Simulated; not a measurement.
**TiPt8Se18 (charge +2): single-point calculation (part 1 of 2)**

TiPt8Se18 (defect cell, 27 atoms in the cell, total charge +2), computed with DFT, PBE, plane waves, PAW, spin-polarised.

The structure derives from a Materials Project entry. Figures and captions count atoms from 1; the log counts them from 0 in places.

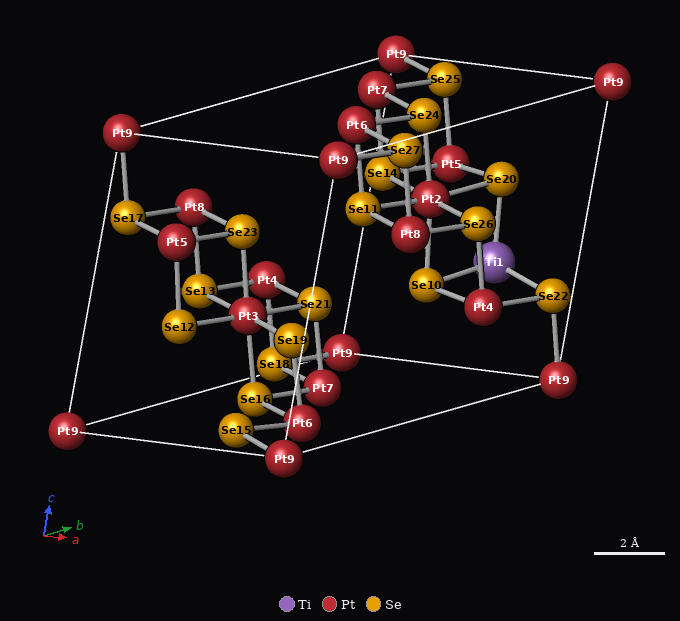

Figure 1. The structure as given in the input (ball-and-stick view of the cell of the calculation, seen at an oblique angle; atoms are numbered from 1 in the order of the input). An atom can appear more than once, as a periodic image.

## Summary

| quantity | value |
| --- | --- |
| outcome | converged |
| electrons treated | 442 |
| free energy | −201155.7327 eV |
| Fermi energy | 7.850 eV |
| gap on the k-point mesh | none (metallic) |
| net moment of the cell | −0.50 μB |
| integrated absolute moment | 0.53 μB |
| largest force (length of the vector) | 0.238 eV/Å |
| hardware | 4 threads of Intel Xeon (Granite Rapids), 32 GiB of memory available, shared host |
| wall time | 87 s (CPU time 5.6 min) |
| peak memory | 4.7 GiB |

## Remarks

Settings chosen away from the usual ones: basis.ecutrho_ratio set to 9; total_charge set to 2 (from 1). The cell is charged and computed with a neutralising background, so its energy and pressure depend on the cell and aren't those of a real crystal. Spin–orbit coupling is left out, which matters for Pt.

## Input
```yaml
crystal:
  lattice:
    - [-5.627339259, -3.248945836, 6.5013327979]
    - [5.627339259, -3.248945836, 6.5013327979]
    - [0.0, 6.497891672, 6.5013327979]
  atoms:
    - { symbol: Ti, position: [0.6665488951, -0.0389774686, 0.3720761393], spin: 2.0 }
    - { symbol: Pt, position: [0.668498043, 0.6701941854, 0.6613918941] }
    - { symbol: Pt, position: [0.3330728816, 0.333762406, 0.3285217843] }
    - { symbol: Pt, position: [0.9967460144, 0.6685258001, 0.3291244867] }
    - { symbol: Pt, position: [0.3405626265, 0.0022262905, 0.6624670967] }
    - { symbol: Pt, position: [0.6684884456, 0.3332330136, -0.0017468281] }
    - { symbol: Pt, position: [0.3360299319, 0.6699319249, -0.0023042037] }
    - { symbol: Pt, position: [1.0009866183, 0.3336385496, 0.6615145074] }
    - { symbol: Pt, position: [1.0037012329, 0.0027960344, -0.0023402664] }
    - { symbol: Se, position: [0.7046495047, 0.6837086553, 0.3721228765] }
    - { symbol: Se, position: [0.7111401494, 0.3813650428, 0.7076402011] }
    - { symbol: Se, position: [0.3749436603, 0.0431681011, 0.371790869] }
    - { symbol: Se, position: [0.043165539, 0.3795807987, 0.3719834154] }
    - { symbol: Se, position: [0.3793958493, 0.7136866038, 0.7089758967] }
    - { symbol: Se, position: [0.7157288048, 0.0440166356, 0.0553524731] }
    - { symbol: Se, position: [0.3793167539, 0.3806238072, 0.0399095715] }
    - { symbol: Se, position: [0.0522499422, 0.0441445926, 0.7071623697] }
    - { symbol: Se, position: [0.0467185138, 0.7143755793, 0.0396367123] }
    - { symbol: Se, position: [0.6210813169, 0.2763552867, 0.2875248172] }
    - { symbol: Se, position: [0.6325676231, 0.9594193006, 0.6486716803] }
    - { symbol: Se, position: [0.2850789613, 0.6240427741, 0.2872003429] }
    - { symbol: Se, position: [0.9600059685, 0.9590263513, 0.2880516714] }
    - { symbol: Se, position: [0.2902784447, 0.2918045383, 0.6169233423] }
    - { symbol: Se, position: [0.6258461282, 0.6238146249, 0.9502543335] }
    - { symbol: Se, position: [0.2937875251, 0.9594998912, 0.9514499271] }
    - { symbol: Se, position: [0.9576809055, 0.6223777641, 0.617648974] }
    - { symbol: Se, position: [0.9576697736, 0.29140062, 0.9508324283] }
  host:
    lattice:
      - [3.751559506, 0.0, 0.0]
      - [-1.875779753, 3.248945836, 0.0]
      - [0.0, 0.0, 6.5013327979]
    atoms:
      - { symbol: Pt, position: [0.0, 0.0, 0.0] }
      - { symbol: Se, position: [0.6666666667, 0.3333333333, 0.799030752] }
      - { symbol: Se, position: [0.3333333333, 0.6666666667, 0.200969248] }
total_charge: 2
basis:
  ecutwfc: 420
  xc_grid: 2
  ecutrho_ratio: 9
kpoints:
  mp_grid: { grid: [2, 2, 2], shift: [0.5, 0.5, 0.5] }
hamiltonian:
  xc: pbe
scf:
  occupations: { method: gaussian, width: 0.01 }
output:
  forces: true
  eigenvalues: true
magnetization:
  spin_polarized: true
```

Run as:
```bash
dft run input.yaml --threads 4 --pin off --max-ram 10240MiB --backend cpu --events-out ev --progress --plain --runs-dir out
```

## The program's output
```
Engine: dft, x86_64-unknown-linux-gnu
Pseudopotentials: kind: paw
Pseudopotential: Ti, paw, valence charge 12, recommended cutoff 420 eV (normal), Ti.paw
Pseudopotential: Pt, paw, valence charge 18, recommended cutoff 420 eV (normal), Pt.paw
Pseudopotential: Se, paw, valence charge 16, recommended cutoff 420 eV (normal), Se.paw
Functional definition: PBE
  parameter kappa = 0.804
  parameter beta = 0.06672455060314922
  exchange = pbe_x(kappa = kappa, mu = beta*pi^2/3)
  correlation = pbe_c(beta = beta)
Crystal: 27 atoms, lattice volume = 713.180 Å³
Basis set: ecut = 420 eV, 14013 PW (Γ), exchange–correlation on 192×192×192 points (8 copies of the dense FFT grid, shifted against one another)
Bands: 267, of which v1, the nominal top of the filled ones, is band 221 counted from 1 (220 counted from 0)
Symmetry: 1 space group operations
Space group: P1 (ITA 1), of the structure as read, at distance tolerance 8.9e-5 Å
Magnetic group: BNS 1.1 (UNI 1), of the structure as read, at distance tolerance 8.9e-5 Å
k-points: 4 of 8 (time reversal used)
Non-local potential: Ti, projectors of the file, l = 0: 3, l = 1: 2, l = 2: 3, l = 3: 1
Non-local potential: Pt, projectors of the file, l = 0: 3, l = 1: 2, l = 2: 2, l = 3: 1
Non-local potential: Se, projectors of the file, l = 0: 2, l = 1: 2, l = 2: 3, l = 3: 1
PAW form: soft (Blöchl's): semilocal exchange-correlation on the pseudo side does not see the compensation charge
PAW one-centre angular grid: Ti, 590 points (default); XC on 64 Gauss nodes
PAW one-centre angular grid: Pt, 590 points (default); XC on 64 Gauss nodes
PAW one-centre angular grid: Se, 590 points (default); XC on 64 Gauss nodes
Initial density: superposition of atomic densities (chi_scale 0.1, normalization cell, long waves kept (reshape's long-wave potential 0.20 eV rms))
Starting moments: Σ|m| = 2 μB on 1 of 27 sites
Initial wavefunctions: pseudopotential atomic-orbital guess
Functional: x = pbe(κ = 0.804, μ = 0.2195149727645171), c = pbe(β = 0.06672455060314922)
SCF iter   1: F=—  HF=-201164.695624 eV  |F-HF|=—  |Δ(HF+E_count)|=         —  Δρ=4.11e-2 (↑3.61e-2 ↓4.11e-2)  dr2=9.31e1  dr2_m=2.27e-1  M=0.511 μB ∫|m|=2.104 μB  β_m=0.30  ethr=3.10e-3  ⟨swp⟩=5.8  Hψ=7126  notcnv=0  defer=119
Mixer restart at iter 1: flushing history
preconditioner: auto → none  [metal: Δε(μ)=0.002 eV  Ē_g=9.083 eV  σ=0.010 eV  W_gap=0.13  n_scr=196 (ndim 8)  ℏωp=19.2 eV  f_vac=0.209  D(μ)=32.50/eV (n_scr^D=280)  sad-step TF]
SCF iter   2: F=—  HF=-201160.368228 eV  |F-HF|=—  |Δ(HF+E_count)|=    4.33e0  Δρ=2.65e-2 (↑1.83e-2 ↓2.65e-2)  dr2=3.37e1  dr2_m=7.07e-1  M=0.166 μB ∫|m|=1.119 μB  β_m=0.40  ethr=3.10e-3  ⟨swp⟩=3.0  Hψ=4228  notcnv=0  defer=326
SCF iter   3: F=—  HF=-201159.500876 eV  |F-HF|=—  |Δ(HF+E_count)|=   8.67e-1  Δρ=2.39e-2 (↑2.39e-2 ↓1.62e-2)  dr2=3.64e1  dr2_m=4.63e-1  M=0.000 μB ∫|m|=0.214 μB  β_m=0.32  ethr=3.10e-3  ⟨swp⟩=3.0  Hψ=3011  notcnv=0  defer=323
SCF iter   4: F=—  HF=-201155.472721 eV  |F-HF|=—  |Δ(HF+E_count)|=    4.03e0  Δρ=1.13e-2 (↑1.13e-2 ↓7.99e-3)  dr2=1.31e0  dr2_m=2.94e-1  M=-0.057 μB ∫|m|=0.369 μB  β_m=0.37  ethr=3.10e-3  ⟨swp⟩=2.5  Hψ=2832  notcnv=0  defer=307
SCF iter   5: F=—  HF=-201155.842251 eV  |F-HF|=—  |Δ(HF+E_count)|=   3.70e-1  Δρ=6.93e-3 (↑6.93e-3 ↓6.80e-3)  dr2=2.52e0  dr2_m=1.11e-1  M=0.000 μB ∫|m|=0.272 μB  β_m=0.37  ethr=2.96e-4  ⟨swp⟩=3.0  Hψ=4072  notcnv=0  defer=300
SCF iter   6: F=—  HF=-201155.800131 eV  |F-HF|=—  |Δ(HF+E_count)|=   4.21e-2  Δρ=3.90e-3 (↑3.90e-3 ↓3.79e-3)  dr2=8.71e-1  dr2_m=3.63e-2  M=-0.138 μB ∫|m|=0.291 μB  β_m=0.30  ethr=2.96e-4  ⟨swp⟩=3.0  Hψ=2726  notcnv=0  defer=308
SCF iter   7: F=—  HF=-201155.719137 eV  |F-HF|=—  |Δ(HF+E_count)|=   8.10e-2  Δρ=2.39e-3 (↑2.39e-3 ↓2.02e-3)  dr2=8.44e-2  dr2_m=2.01e-2  M=-0.163 μB ∫|m|=0.284 μB  β_m=0.34  ethr=1.97e-4  ⟨swp⟩=2.4  Hψ=2269  notcnv=0  defer=308
SCF iter   8: F=—  HF=-201155.735303 eV  |F-HF|=—  |Δ(HF+E_count)|=   1.62e-2  Δρ=1.18e-3 (↑1.18e-3 ↓1.16e-3)  dr2=3.93e-2  dr2_m=5.07e-3  M=-0.268 μB ∫|m|=0.340 μB  β_m=0.31  ethr=1.91e-5  ⟨swp⟩=2.9  Hψ=3134  notcnv=0  defer=312
SCF iter   9: F=—  HF=-201155.731909 eV  |F-HF|=—  |Δ(HF+E_count)|=   3.39e-3  Δρ=6.36e-4 (↑6.04e-4 ↓6.36e-4)  dr2=5.11e-3  dr2_m=1.63e-3  M=-0.349 μB ∫|m|=0.399 μB  β_m=0.35  ethr=8.88e-6  ⟨swp⟩=2.9  Hψ=2620  notcnv=0  defer=312
SCF iter  10: F=—  HF=-201155.731731 eV  |F-HF|=—  |Δ(HF+E_count)|=   1.78e-4  Δρ=4.54e-4 (↑4.54e-4 ↓3.94e-4)  dr2=2.37e-3  dr2_m=8.99e-4  M=-0.464 μB ∫|m|=0.501 μB  β_m=0.37  ethr=1.16e-6  ⟨swp⟩=2.0  Hψ=4019  notcnv=0  defer=312
SCF iter  11: F=—  HF=-201155.732636 eV  |F-HF|=—  |Δ(HF+E_count)|=   9.06e-4  Δρ=3.31e-4 (↑3.31e-4 ↓3.22e-4)  dr2=4.55e-3  dr2_m=4.46e-4  M=-0.496 μB ∫|m|=0.531 μB  β_m=0.30  ethr=5.37e-7  ⟨swp⟩=2.0  Hψ=3896  notcnv=0  defer=312
SCF iter  12: F=—  HF=-201155.732368 eV  |F-HF|=—  |Δ(HF+E_count)|=   2.69e-4  Δρ=2.17e-4 (↑1.98e-4 ↓2.17e-4)  dr2=3.97e-4  dr2_m=2.40e-4  M=-0.499 μB ∫|m|=0.533 μB  β_m=0.35  ethr=5.37e-7  ⟨swp⟩=2.1  Hψ=2721  notcnv=0  defer=308
SCF iter  13: F=—  HF=-201155.732616 eV  |F-HF|=—  |Δ(HF+E_count)|=   2.48e-4  Δρ=1.32e-4 (↑1.32e-4 ↓1.25e-4)  dr2=3.12e-4  dr2_m=8.36e-5  M=-0.500 μB ∫|m|=0.536 μB  β_m=0.34  ethr=8.98e-8  ⟨swp⟩=2.0  Hψ=2811  notcnv=0  defer=308
SCF iter  14: F=—  HF=-201155.732697 eV  |F-HF|=—  |Δ(HF+E_count)|=   8.14e-5  Δρ=8.49e-5 (↑8.49e-5 ↓7.59e-5)  dr2=1.45e-4  dr2_m=3.12e-5  M=-0.500 μB ∫|m|=0.539 μB  β_m=0.33  ethr=7.07e-8  ⟨swp⟩=2.0  Hψ=2659  notcnv=0  defer=308
SCF iter  15: F=—  HF=-201155.732717 eV  |F-HF|=—  |Δ(HF+E_count)|=   2.01e-5  Δρ=5.75e-5 (↑5.75e-5 ↓5.11e-5)  dr2=9.18e-5  dr2_m=1.29e-5  M=-0.500 μB ∫|m|=0.540 μB  β_m=0.27  ethr=3.28e-8  ⟨swp⟩=2.0  Hψ=2462  notcnv=0  defer=308
SCF iter  16: F=—  HF=-201155.732716 eV  |F-HF|=—  |Δ(HF+E_count)|=   9.66e-7  Δρ=3.73e-5 (↑3.64e-5 ↓3.73e-5)  dr2=8.77e-6  dr2_m=7.27e-6  M=-0.500 μB ∫|m|=0.541 μB  β_m=0.34  ethr=2.08e-8  ⟨swp⟩=2.0  Hψ=2413  notcnv=0  defer=308
SCF iter  17: F=—  HF=-201155.732724 eV  |F-HF|=—  |Δ(HF+E_count)|=   8.11e-6  Δρ=2.69e-5 (↑2.20e-5 ↓2.69e-5)  dr2=1.36e-5  dr2_m=2.71e-6  M=-0.500 μB ∫|m|=0.542 μB  β_m=0.31  ethr=1.98e-9  ⟨swp⟩=2.0  Hψ=3842  notcnv=0  defer=308
SCF iter  18: F=—  HF=-201155.732725 eV  |F-HF|=—  |Δ(HF+E_count)|=   4.75e-7  Δρ=1.96e-5 (↑1.96e-5 ↓1.55e-5)  dr2=4.73e-6  dr2_m=1.49e-6  M=-0.500 μB ∫|m|=0.542 μB  β_m=0.31  ethr=1.98e-9  ⟨swp⟩=2.0  Hψ=2683  notcnv=0  defer=308
SCF iter  19: F=—  HF=-201155.732726 eV  |F-HF|=—  |Δ(HF+E_count)|=   1.43e-6  Δρ=9.07e-6 (↑9.07e-6 ↓8.37e-6)  dr2=8.60e-7  dr2_m=3.94e-7  M=-0.500 μB ∫|m|=0.543 μB  β_m=0.32  ethr=1.07e-9  ⟨swp⟩=2.0  Hψ=2920  notcnv=0  defer=308
SCF iter  20: F=—  HF=-201155.732727 eV  |F-HF|=—  |Δ(HF+E_count)|=   3.65e-7  Δρ=5.38e-6 (↑4.61e-6 ↓5.38e-6)  dr2=4.60e-7  dr2_m=1.21e-7  M=-0.500 μB ∫|m|=0.543 μB  β_m=0.34  ethr=1.95e-10  ⟨swp⟩=2.0  Hψ=2766  notcnv=0  defer=308
SCF iter  21: F=—  HF=-201155.732727 eV  |F-HF|=—  |Δ(HF+E_count)|=   2.94e-8  Δρ=3.31e-6 (↑3.04e-6 ↓3.31e-6)  dr2=1.38e-7  dr2_m=4.69e-8  M=-0.500 μB ∫|m|=0.543 μB  β_m=0.41  ethr=1.04e-10  ⟨swp⟩=2.0  Hψ=2541  notcnv=0  defer=308
SCF iter  22: F=—  HF=-201155.732727 eV  |F-HF|=—  |Δ(HF+E_count)|=   2.35e-8  Δρ=2.66e-6 (↑2.66e-6 ↓2.00e-6)  dr2=1.80e-7  dr2_m=2.41e-8  M=-0.500 μB ∫|m|=0.543 μB  β_m=0.38  ethr=3.12e-11  ⟨swp⟩=2.0  Hψ=3842  notcnv=0  defer=308
SCF iter  23: F=—  HF=-201155.732727 eV  |F-HF|=—  |Δ(HF+E_count)|=   4.22e-9  Δρ=1.65e-6 (↑1.65e-6 ↓1.44e-6)  dr2=4.60e-8  dr2_m=1.06e-8  M=-0.500 μB ∫|m|=0.543 μB  β_m=0.36  ethr=3.12e-11  ⟨swp⟩=2.0  Hψ=2574  notcnv=0  defer=308
SCF iter  24: F=—  HF=-201155.732727 eV  |F-HF|=—  |Δ(HF+E_count)|=   5.94e-9  Δρ=1.10e-6 (↑8.90e-7 ↓1.10e-6)  dr2=3.71e-8  dr2_m=3.64e-9  M=-0.500 μB ∫|m|=0.543 μB  β_m=0.29  ethr=1.04e-11  ⟨swp⟩=2.0  Hψ=2746  notcnv=0  defer=308
SCF iter  25: F=—  HF=-201155.732727 eV  |F-HF|=—  |Δ(HF+E_count)|=   1.31e-9  Δρ=8.44e-7 (↑6.83e-7 ↓8.44e-7)  dr2=2.41e-8  dr2_m=1.86e-9  M=-0.500 μB ∫|m|=0.543 μB  β_m=0.36  ethr=8.39e-12  ⟨swp⟩=9.6  Hψ=7763  notcnv=0
SCF iter  26: F=—  HF=-201155.732727 eV  |F-HF|=—  |Δ(HF+E_count)|=  9.02e-10  Δρ=4.78e-7 (↑3.52e-7 ↓4.78e-7)  dr2=4.14e-9  dr2_m=7.81e-10  M=-0.500 μB ∫|m|=0.543 μB  β_m=0.34  ethr=5.44e-12  ⟨swp⟩=2.0  Hψ=3872  notcnv=0
SCF iter  27: F=—  HF=-201155.732727 eV  |F-HF|=—  |Δ(HF+E_count)|=  2.91e-10  Δρ=3.43e-7 (↑3.08e-7 ↓3.43e-7)  dr2=2.75e-9  dr2_m=4.81e-10  M=-0.500 μB ∫|m|=0.543 μB  β_m=0.39  ethr=1.00e-12  ⟨swp⟩=2.0  Hψ=3903  notcnv=0
SCF iter  28: F=-201155.732727 eV  HF=-201155.732727 eV  |F-HF|=9.31e-10  |Δ(HF+E_count)|=  5.24e-10  Δρ=2.30e-7 (↑2.04e-7 ↓2.30e-7)  dr2=1.41e-9  dr2_m=2.19e-10  M=-0.500 μB ∫|m|=0.543 μB  ethr=1.00e-12  ⟨swp⟩=2.0  Hψ=3891  notcnv=0
SCF 1 converged in 28 iterations: F = -201155.732727 eV  dr2 = 1.41e-9
  greatest PAW one-centre occupation: 1.000 electrons in one spin orbital (limit 2), on the Pt atom at site 6 (counted from 0), in its partial waves of l = 0
```

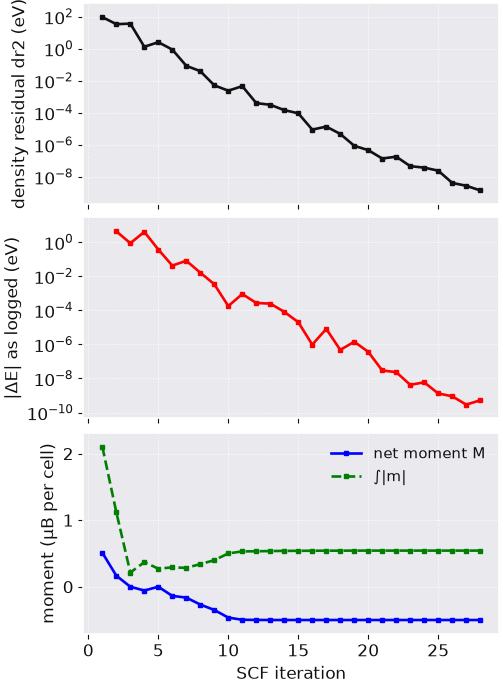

Figure 2. Convergence of the self-consistent field: density residual dr2, size of the energy change and magnetic moment against the SCF iteration. The residual falls almost steadily, with no more than small rises. The net moment goes from 0.5 to −0.5 μB per cell.

```
SCF converged after 28 iterations
Magnetization: -0.5000 μB (220.7500 up, 221.2500 down)
Absolute magnetization: 0.5269 μB (∫|ρ↑−ρ↓|, with the PAW one-centre terms)
Spin contamination: 0.0006 ħ² per cell (⟨S²⟩ above its minimum at these occupations)
Per-site moments (μB) at R_I (Å): [(5.138205480509452e-5, 1.0227619175321745), (-0.0015686229854948936, 1.0419041751807385), (-0.009758135722789808, 1.0377634114653913), (-0.004457947704195044, 1.0406595111262376), (-0.004230253708971799, 1.0405362349500893), (-0.007908543434964289, 1.0409855030837676), (-0.0012785463238293303, 1.0418910316878667), (-0.0012702043388209871, 1.0419501352209746), (-0.009853610760778786, 1.0375637640914863), (-0.0032198145030148295, 1.0248481761479886), (-0.011241953263062612, 1.0419041751807385), (-0.0030339684949285324, 1.0493136847086497), (-0.01719751798917154, 1.0422403447768487), (-0.03464295439152634, 1.0418295427814637), (-0.01299586159378816, 1.0375637640914863), (-0.020717225837312284, 1.0401782810452949), (-0.013647744059092425, 1.0405362349500893), (-0.029236814537334125, 1.0413314376112963), (-0.012921768423091557, 1.0377634114653913), (-0.0032653027543577554, 1.0227619175321745), (-0.013952881870782103, 1.0406595111262376), (-0.003267554353289605, 1.0479639766280116), (-0.02974400774551987, 1.0413247330136146), (-0.011337447349584636, 1.0419964264067836), (-0.016765850431822507, 1.042338374354002), (-0.034301928257087055, 1.0417845541941344), (-0.020192296254234327, 1.0401991205544354)]
Free energy (F): -201155.732727 eV
Harris-Foulkes:  -201155.732727 eV  (|F-HF|=9.31e-10)
Internal energy: -201155.730840 eV  (E = F + TS)
E sigma→0 (E₀):  -201155.731783 eV
Entropy (-TS):   -0.001887 eV (-0.070 meV/atom)
Fermi energy:    7.850247 eV
--- Per-component energies (eV) ---
  E_band       = -10395.452588
  E_kinetic    = 7446.891881
  E_local      = -80867.936342  (includes V_loc(G=0)·N_el)
  E_nonlocal   = -9108.154053
  E_hartree    = 37484.413507
  E_xc         = -4036.652613
  E_vxc        = -4271.132386  (∫ρ·V_xc dr)
  E_paw        = -111094.520559  (= ΣΔE_a)
  E_vpaw       = 1436.051197  (= ΣTr[D̂ρ^β])
  E_aug_tail   = 0.000279  (compensation charges beyond the density's cutoff)
  E_ewald      = -40979.772940
  E_smearing   = -0.001887  (= −TS)
  E_closure    = 0.000000  (closes the sum)
  E_deformation_potential = 27.654380  (in the stress; not in F)
  Σ components = -201155.732727   (vs F -201155.732727, Δ=0.00e0)
```
